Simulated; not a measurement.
# Where Zr_La puts its levels in the gap of LaOF (P4/nmm)

Charge states of Zr_La in LaOF (P4/nmm), set against the band edges. Model: a cell of 24 host atoms with 1 La taken out and 1 Zr put in.

Program: an electronic-structure code. Level of theory: place-levels on r2SCAN runs: charge-transition levels and formation energies with image-charge correction and potential alignment at the atomic sites; PAW set soft_1. Results are calculated unless marked as measured.

## Step 1: Starting point

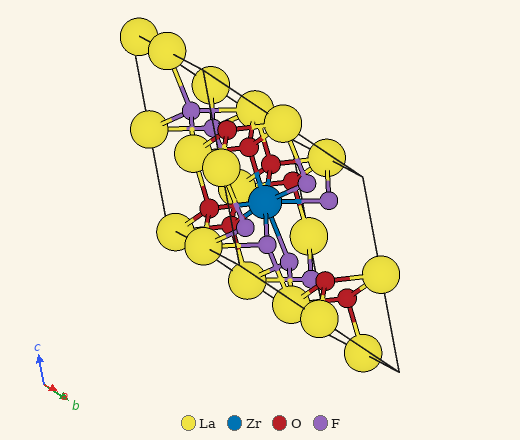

The cell as given, slightly off an axis (lanthanum yellow, zirconium blue, oxygen red, fluorine purple). Bonds to atoms that aren't drawn are left out. Some periodic images of atoms are drawn too.

The cell holds 24 atoms: 7 La, 1 Zr, 8 O and 8 F. Its edges and angles: a = 8.196 Å, b = 8.196 Å, c = 8.196 Å, α = 120.3°, β = 120.3°, γ = 89.4°. It derives from LaOF (space group P4/nmm). Nearest the centre at fractional (0.358, 0.608, 0.250): Zr2 at 0.00 Å, O9 at 2.39 Å, O16 at 2.39 Å, O14 at 2.39 Å, O10 at 2.39 Å, F24 at 2.63 Å, F18 at 2.63 Å, F23 at 2.63 Å.

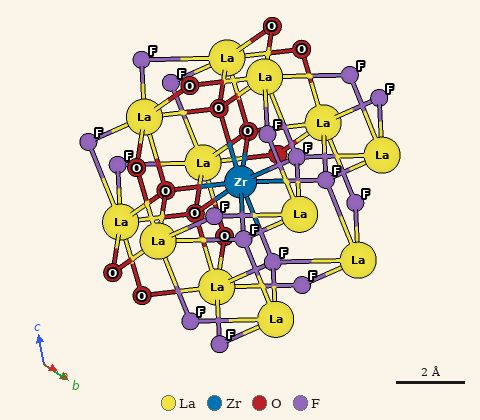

The atoms within 5 Å of the centre.

The host's dielectric constants go in as inputs: (3.78, 3.78, 3.33) for the electrons alone, (17.96, 17.96, 12.95) with the ions, computed on the host (DFPT, PBEsol, on the r2SCAN cell), and a cell off the functional's own equilibrium shifts the ionic part.

The cell's shortest repeat is 8.2 Å.

## Step 2: What was run first

A transition level is the Fermi level at which two charge states cost the same, so each charge needs its own total energy, at its own relaxed structure.

Random displacements of about 0.03 Å break the site symmetry at the start, so that the relaxation can reach a distorted minimum if there is one. Forces are taken at one point at (¼, ¼, ¼). The cell holds 1 electron fewer than the neutral one, with a uniform background that keeps it neutral on the whole.

The sampling was tested on the host first: at the k-points planned (1x1x1 shifted 0.25 0.25 0.25) its energy lies -0.024 eV an atom from the dense-mesh value, a large miss, so this sampling is coarse for the host.

One state's input; the others differ in charge, spin, start and seed, and in occupations where the table says so.

File qp1.relax/input.yaml:

```yaml
crystal:
  lattice:
    - [-4.07678759, 4.07678759, 5.82578655]
    - [4.07678759, -4.07678759, 5.82578655]
    - [4.07678759, 4.07678759, -5.82578655]
  atoms:
    - { symbol: La, position: [0.3577858, 0.1077858, 0.75] }
    - { symbol: La, position: [0.3577858, 0.6077858, 0.25] }
    - { symbol: La, position: [0.8577858, 0.1077858, 0.25] }
    - { symbol: La, position: [0.8577858, 0.6077858, 0.75] }
    - { symbol: La, position: [0.3922142, 0.1422142, 0.25] }
    - { symbol: La, position: [0.3922142, 0.6422142, 0.75] }
    - { symbol: La, position: [0.8922142, 0.1422142, 0.75] }
    - { symbol: La, position: [0.8922142, 0.6422142, 0.25] }
    - { symbol: O, position: [0.25, 0.25, 0.0] }
    - { symbol: O, position: [0.25, 0.75, 0.5] }
    - { symbol: O, position: [0.75, 0.25, 0.5] }
    - { symbol: O, position: [0.75, 0.75, 0.0] }
    - { symbol: O, position: [0.0, 0.0, 0.5] }
    - { symbol: O, position: [0.0, 0.5, 0.0] }
    - { symbol: O, position: [0.5, 0.0, 0.0] }
    - { symbol: O, position: [0.5, 0.5, 0.5] }
    - { symbol: F, position: [0.25, 0.25, 0.5] }
    - { symbol: F, position: [0.25, 0.75, 0.0] }
    - { symbol: F, position: [0.75, 0.25, 0.0] }
    - { symbol: F, position: [0.75, 0.75, 0.5] }
    - { symbol: F, position: [0.0, 0.0, 0.0] }
    - { symbol: F, position: [0.0, 0.5, 0.5] }
    - { symbol: F, position: [0.5, 0.0, 0.5] }
    - { symbol: F, position: [0.5, 0.5, 0.0] }
  supercell: [1, 1, 1]
  defects: [{ substitution: { at: 1, symbol: Zr } }]
total_charge: 1
basis:
  ecutwfc: 500
  xc_grid: 2
hamiltonian:
  xc: r2scan
  pseudopotentials: { kind: paw, paw: { folder: soft_1 } }
kpoints:
  mp_grid: { grid: [1, 1, 1], shift: [0.25, 0.25, 0.25] }
scf:
  occupations: { method: fixed }
  max_iter: 80
output:
  forces: true
  charged_corrections:
    epsilon: [3.78, 3.78, 3.33]
    static_epsilon: [17.96, 17.96, 12.95]
relax:
  f_tol: 0.02
  max_steps: 80
  random_displacement: { amplitude: 0.03, seed: 2387 }
checkpoint:
  write: "../qp1.relax.run"
  compress: false
  write_wavefunctions: true
  write_every: 100000
```

The run is started by

```sh
dft run input.yaml --threads 8 --pin off --max-ram 15073MiB --backend cpu --events-out ev --progress --plain --runs-dir out
```

Defect states can disperse in a cell of this size, so the energy is taken again at a 2×2×2 shifted mesh, on the relaxed structure.

The run of this state that the levels use, under r2SCAN:

File qp1.point/input.yaml:

```yaml
crystal:
  checkpoint: "../qp1.relax.run"
  host: checkpoint
total_charge: 1
basis:
  ecutwfc: 500
  xc_grid: 2
hamiltonian:
  xc: r2scan
  pseudopotentials: { kind: paw, paw: { folder: soft_1 } }
kpoints:
  mp_grid: { grid: [2, 2, 2], shift: [0.5, 0.5, 0.5] }
scf:
  occupations: { method: fermi_dirac, width: 0.01 }
  max_iter: 80
output:
  forces: true
  eigenvalues: true
  charged_corrections:
    epsilon: [3.78, 3.78, 3.33]
    static_epsilon: [17.96, 17.96, 12.95]
    defect_position: [0.357786, 0.607786, 0.25]
  eigenstates: { localisation: true }
  populations: true
  band_densities: [{ bands: [v1, v1] }, { bands: [c1, c1] }]
  write_density: true
  write_potential: true
  volumetric_format: npy
checkpoint:
  read: "../qp1.relax.run"
  write: "../qp1.point.run"
  compress: false
  write_wavefunctions: false
  write_every: 100000
```

Relaxations under r2SCAN at one point at (¼, ¼, ¼); times on 8 threads of AMD EPYC 7B13 (Zen 3), shared host:

| charge | moment (μB) | occupations | outcome | steps | largest displacement against the far atoms (Å) | time |
| --- | --- | --- | --- | --- | --- | --- |
| 0 | 1 | fixed | converged | 8 | 0.60 | 49 s |
| +1 | 0 | fixed | converged | 21 | 0.60 | 42 s |

Single points under r2SCAN at a 2×2×2 shifted mesh; times on 8 threads of AMD EPYC 7B13 (Zen 3), shared host:

| charge | moment (μB) | occupations | outcome | time |
| --- | --- | --- | --- | --- |
| 0 | 1 | fermi-dirac | converged | 26 s |
| +1 | 0 | fermi-dirac | converged | 8.9 s |

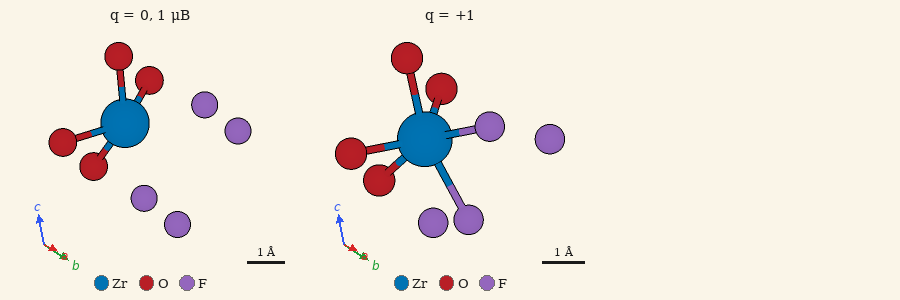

The structures near the centre after relaxation with r2SCAN, by charge. Bonds to atoms that aren't drawn are left out.

Distances (Å) from Zr2 to the nearest atoms after relaxation with r2SCAN:

| charge | moment (μB) | 1. | 2. | 3. | 4. | 5. | 6. |
| --- | --- | --- | --- | --- | --- | --- | --- |
| 0 | 1 | O 2.09 | O 2.09 | O 2.09 | O 2.09 | F 3.15 | F 3.15 |
| +1 | 0 | O 2.04 | O 2.04 | O 2.18 | O 2.18 | F 2.24 | F 2.24 |

## Step 3: Levels against the band edges, r2SCAN, a 2×2×2 shifted mesh

A charged cell interacts with its images and the background, and its potential has another zero than the host's. place-levels removes the first by a point-charge model, screened by the static dielectric constant since the ions have relaxed around the charge, and the second by comparing potentials at atoms far from the defect.

The host is a run of the defect-free crystal in the same cutoffs, grids and k-points, so that basis and sampling errors cancel in part in the differences. Its band edges come from a run of the primitive cell that searches the zone for them. Chemical potentials are energies per atom of La (dhcp) and Zr (hcp), run with the same functional and cutoff.

File levels.point.yaml:

```yaml
host:
  run: host.point.run
  levels_from: { run: edges.point.run }
states: [q0_M1.point.run, qp1.point.run]
geometry_from:
  q0_M1.point.run: q0_M1.relax.run
  qp1.point.run: qp1.relax.run
  host.point.run: host.relax.run
chemical_potentials:
  La:
    energy: -6264.872275
    dataset: "<sha256 of the dataset>"
  Zr:
    energy: -4195.051571
    dataset: "<sha256 of the dataset>"
epsilon: [3.78, 3.78, 3.33]
static_epsilon: [17.96, 17.96, 12.95]
vertical:
  - { from: qp1.point.run, to: qp1.point_neutral.run }
```

The run is started by

```sh
dft place-levels levels.point.yaml -- --threads 8 --pin off --max-ram 15073MiB
```

Numbers of over 12 decimals in the logs are rounded to 6 here.

The program printed:

```text
[... repeated set-up lines and file paths are left out, and long positions are rounded to six places ...]
(+1/0) 4.266 eV above the valence edge, 0.790 eV under the conduction edge
formation energy of charge +1: -1.675 eV with the Fermi level at the valence edge
formation energy of charge 0: +2.590 eV with the Fermi level at the valence edge
vertical +1 to 0: no energy, since no alignment is typed
  the change from vertical[0].from (qp1.point.run) to vertical[0].to (qp1.point_neutral.run): by its potential at epsilon [3.78, 3.78, 3.33] it stands at 0.243 0.501 0.250, with an rms radius of about 2.7 Å (1.6 1.5 1.5 Å across the planes of the cell's [...]
  edges by r2scan of host.levels_from (edges.point.run), its mesh sampled to repeats of 28.54 Å (the valence edge +0.041 eV and the conduction edge -0.059 eV from those of the host's own run), gap 5.056 eV; the host is sampled to repeats of 16.31 Å
  the defect's cells are sampled to repeats of 16.31 Å, like sampling
  charge +1: -59141.0518 eV with its correction of -0.241 eV, at epsilon [17.96, 17.96, 12.95], aligned at sites: -0.4177 eV, mean over 11 atomic sites at or beyond 4.08 Å from the host's site at [0.3576, 0.6076, 0.2500] by the defect at [0.3578, 0.6078, [...]
  charge 0: +0.000 eV for its dipole among its images, +0.000 omitted
  of states[1] (qp1.point.run): it parts from the run at its places by a charge that spreads by about 1.5 Å along one vector (1 Å or more is wide), by its potential at epsilon [3.78, 3.78, 3.33], taken for that of held ions (one typed too small widens it), [...]
  of states[0] (q0_M1.point.run): its alignment with the host at atomic sites is doubtful: the cell is too small to show whether the defect's potential has decayed: take a larger one; stability_check_not_made
  of vertical[0].from (qp1.point.run): its sublattices stand up to 0.1320 Å off the host's, which by the two runs' forces adds about -0.01 eV to its energy against the host's, and moves the band edges: relax the crystal first, and build the cells on it; [...]
  vertical[0].to (qp1.point_neutral.run): levels filled in part (TS 0.002 eV): its energy is of no whole electron's
  of vertical[0].to (qp1.point_neutral.run): its moments are held at its close (magnetization.spin_locking), by a field of 0.009 eV a Bohr magneton, and its energy and levels are of the state that this holds: a run that lets them go can end lower; [...]
```

Elapsed: 0.23 s, on 8 threads of AMD EPYC 7B13 (Zen 3), shared host.

Under r2SCAN the gap is 5.06 eV, (+1/0) 4.27 eV.

Levels between the charges placed, in eV above the valence top:

|  | gap (eV) | (+1/0) |
| --- | --- | --- |
| r2SCAN | 5.06 | 4.27 |

Corrections by state:

| charge | moment (μB) | image terms and alignment (eV) | band filling (eV) | ε used | over the lowest of its charge, as the program ranks them, band filling apart (eV) |
| --- | --- | --- | --- | --- | --- |
| +1 | 0.0 | -0.241 | - | principal values (12.95, 17.96, 17.96) | 0.000 |
| 0 | 1.0 | 0.000 | - | - | 0.000 |

The charged structures listed were also run neutral, and place-levels reads from each pair, by the potential or the spins, how wide the charge is by which they differ; that can be the carrier of either run.

| charge | rms radius (Å) | spread where it is widest against the cell (Å) | wide from (Å) | reading |
| --- | --- | --- | --- | --- |
| +1 | 2.7 | 1.53 | 1.00 | wide |

The neutral runs of these pairs need not share the spin of the lowest neutral state, and very wide values only mean spread over the cell.

From the program's caveats on the states, each cut to its opening words:

- charge +1: it parts from the run at its places by a charge that spreads by about 1.5 Å along one vector (1 Å or more is wide), by its potential at epsilon [3.78, 3.78, [...]
- charge +1, 0 (1 μB): its alignment with the host at atomic sites is doubtful: the cell is too small to show whether the defect's potential has decayed: take a larger one
- charge +1: its sublattices stand up to 0.1320 Å off the host's, which by the two runs' forces adds about -0.01 eV to its energy against the host's, and moves the band [...]
- charge 0 (1 μB): flagged: stability check not made

Chemical potentials of the elements' reference phases, run alike. Formation energy by charge state (elemental references; gap 5.06 eV):

| charge | at valence top (eV) | at conduction bottom (eV) | correction included (eV) |
| --- | --- | --- | --- |
| +1 | -1.68 | 3.38 | -0.24 |
| 0 | 2.59 | 2.59 | 0.00 |

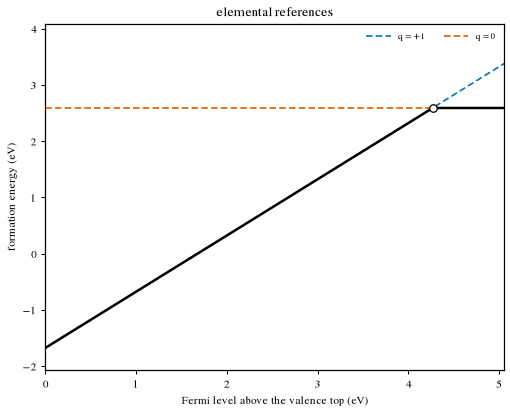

Formation energy against Fermi level; the thick line follows the lowest charge state and circles mark the transition levels.

## Step 4: The same at the relaxations' own k-points

The relaxations' own energies give the levels at their sampling, for comparison.

File levels.relax_mesh.yaml:

```yaml
host:
  run: host.relax.run
  levels_from: { run: edges.relax.run }
states: [q0_M1.relax.run, qp1.relax.run]
chemical_potentials:
  La:
    energy: -6264.872275
    dataset: "<sha256 of the dataset>"
  Zr:
    energy: -4195.051571
    dataset: "<sha256 of the dataset>"
```

The run is started by

```sh
dft place-levels levels.relax_mesh.yaml -- --threads 8 --pin off --max-ram 15073MiB
```

The program printed:

```text
(+1/0) 4.383 eV above the valence edge, 0.672 eV under the conduction edge
formation energy of charge +1: -1.549 eV with the Fermi level at the valence edge
formation energy of charge 0: +2.834 eV with the Fermi level at the valence edge
  edges by r2scan of host.levels_from (edges.relax.run), its mesh sampled to repeats of 28.54 Å (the valence edge +0.088 eV and the conduction edge -0.151 eV from those of the host's own run), gap 5.056 eV; the host is sampled to repeats of 11.53 Å
[... the lines on each state left out ...]
```

Elapsed: 0.12 s, on 8 threads.

Levels between neighbouring charges, in eV above the valence top:

|  | gap (eV) | (+1/0) |
| --- | --- | --- |
| one point at (¼, ¼, ¼) | 5.06 | 4.38 |
| a 2×2×2 shifted mesh | 5.06 | 4.27 |

Going from one point at (¼, ¼, ¼) to a 2×2×2 shifted mesh moves the levels that carry no band-filling term by up to 0.12 eV and formation energies against the elements by up to 0.24 eV.

## Step 5: Placing the levels, r2SCAN, cutoff 300

The energy is taken again at a 2×2×2 shifted mesh, on the same structure.

File qp1.s0/input.yaml:

```yaml
crystal:
  checkpoint: "../qp1.relax.run"
  host: checkpoint
total_charge: 1
basis:
  ecutwfc: 300
  xc_grid: 2
hamiltonian:
  xc: r2scan
  pseudopotentials: { kind: paw, paw: { folder: soft_1 } }
kpoints:
  mp_grid: { grid: [2, 2, 2], shift: [0.5, 0.5, 0.5] }
scf:
  occupations: { method: fermi_dirac, width: 0.01 }
  max_iter: 80
output:
  forces: true
  eigenvalues: true
  charged_corrections:
    epsilon: [3.78, 3.78, 3.33]
    static_epsilon: [17.96, 17.96, 12.95]
    defect_position: [0.357786, 0.607786, 0.25]
checkpoint:
  write: "../qp1.s0.run"
  compress: false
  write_wavefunctions: false
  write_every: 100000
```

Wall time 7.5 s (8 threads); peak memory 1.1 GiB.

File levels.s0.yaml:

```yaml
host:
  run: host.s0.run
  levels_from: { run: edges.s0.run }
states: [q0_M1.s0.run, qp1.s0.run]
geometry_from:
  q0_M1.s0.run: q0_M1.relax.run
  qp1.s0.run: qp1.relax.run
  host.s0.run: host.relax.run
```

The run is started by

```sh
dft place-levels levels.s0.yaml -- --threads 8 --pin off --max-ram 15073MiB
```

The program printed:

```text
(+1/0) 4.260 eV above the valence edge, 0.777 eV under the conduction edge
  edges by r2scan of host.levels_from (edges.s0.run), its mesh sampled to repeats of 28.54 Å (the valence edge +0.042 eV and the conduction edge -0.063 eV from those of the host's own run), gap 5.038 eV; the host is sampled to repeats of 16.31 Å
[... the lines on each state left out ...]
```

The job ended after 0.18 s (8 threads).

Under r2SCAN the gap is 5.04 eV, (+1/0) 4.26 eV.

## Step 6: place-levels, r2SCAN, cutoff 380

qp1.s1/input.yaml, as its differences from qp1.s0/input.yaml of step 5:

```diff
@@ -5,3 +5,3 @@
 basis:
-  ecutwfc: 300
+  ecutwfc: 380
   xc_grid: 2
@@ -23,3 +23,3 @@
 checkpoint:
-  write: "../qp1.s0.run"
+  write: "../qp1.s1.run"
   compress: false
```

Wall time 9.5 s (8 threads); peak memory 1.3 GiB.

File levels.s1.yaml:

```yaml
host:
  run: host.s1.run
  levels_from: { run: edges.s1.run }
states: [q0_M1.s1.run, qp1.s1.run]
geometry_from:
  q0_M1.s1.run: q0_M1.relax.run
  qp1.s1.run: qp1.relax.run
  host.s1.run: host.relax.run
```

The run is started by

```sh
dft place-levels levels.s1.yaml -- --threads 8 --pin off --max-ram 15073MiB
```

The program printed:

```text
(+1/0) 4.267 eV above the valence edge, 0.789 eV under the conduction edge
[...]
[... the lines on each state left out ...]
```

Elapsed: 0.15 s, on 8 threads.

Under r2SCAN the gap is 5.06 eV, (+1/0) 4.27 eV; the stage before (r2SCAN) gave a gap of 5.04 eV and levels within 0.01 eV of these.

## Step 7: place-levels, r2SCAN, cutoff 460

qp1.s2/input.yaml, as its differences from qp1.s1/input.yaml of step 6:

```diff
@@ -5,3 +5,3 @@
 basis:
-  ecutwfc: 380
+  ecutwfc: 460
   xc_grid: 2
@@ -23,3 +23,3 @@
 checkpoint:
-  write: "../qp1.s1.run"
+  write: "../qp1.s2.run"
   compress: false
```

The job ended after 12 s (8 threads; peak memory 1.6 GiB; 87 s of CPU time).

File levels.s2.yaml:

```yaml
host:
  run: host.s2.run
  levels_from: { run: edges.s2.run }
states: [q0_M1.s2.run, qp1.s2.run]
geometry_from:
  q0_M1.s2.run: q0_M1.relax.run
  qp1.s2.run: qp1.relax.run
  host.s2.run: host.relax.run
```

The run is started by

```sh
dft place-levels levels.s2.yaml -- --threads 8 --pin off --max-ram 15073MiB
```

The program printed:

```text
(+1/0) 4.265 eV above the valence edge, 0.791 eV under the conduction edge
[...]
[... the lines on each state left out ...]
```

Elapsed: 0.2 s, on 8 threads.

Under r2SCAN the gap is 5.06 eV, (+1/0) 4.27 eV; the stage before (r2SCAN) gave a gap of 5.06 eV and levels within 0.00 eV of these.

[end of part 1 of 2]

[Logs are printed without paths, hosts, clocks, repeated set-up lines and the standing remarks that a program may print on its own settings, such as how far it seeks lower states.]

[Hosts, paths, dates, database ids (printed as entryN), source tags and the programs' standing remarks are cut or masked in the printed files.]

[Where a table of states has a column of steps, it counts the stored structures, which are thinned; the runs took as many ionic steps or more.]

[A defect's name tells the site on which it was built; relaxed atoms can leave that site.]

[For some hosts the program warned that the k-mesh of the response run may be too coarse for force constants and the static dielectric constant; such warnings are not shown here.]
